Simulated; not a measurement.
# A hop: V_N in Ge₃N₄

An N vacancy in Ge₃N₄ (P6₃/m), in a supercell of 56 atoms with charge +3. A path for an N atom between two relaxed sites was found by the nudged elastic band method with five images, the highest of which climbs to the saddle (PBEsol). Points are images; the line only guides the eye.

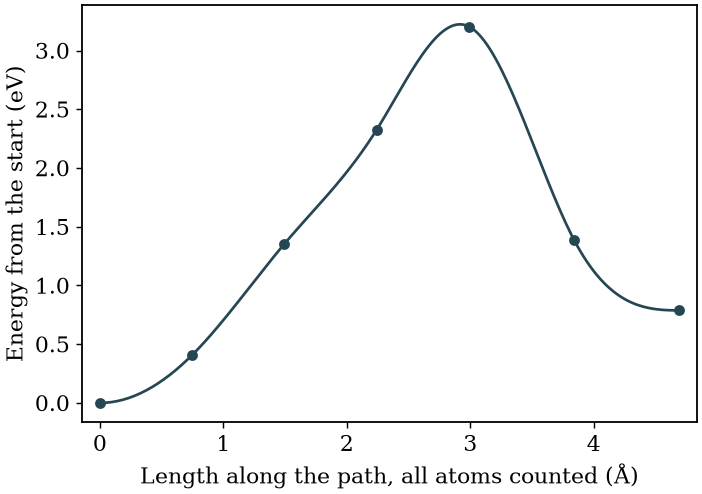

The barrier is 3.20 eV forwards and 2.42 eV back; the end lies 0.79 eV above the start. At the highest image the moving N atom is 1.75 Å from its nearest neighbour, a Ge atom, against 1.79 Å at the start. With an assumed attempt frequency of 10¹³ per second, that means practically no hops at 800 K. Charged cells stand in a uniform background. Whether Ge₃N₄ takes this structure at room conditions isn't tested here.

Values given without a source come from calculations.

The run (nudged elastic band, PBEsol, Ge24N31, 55 atoms, charge +3, k-mesh 1×1×1, cutoff 420 eV) took 27 min on 4 threads of Arm Neoverse V2, shared host.
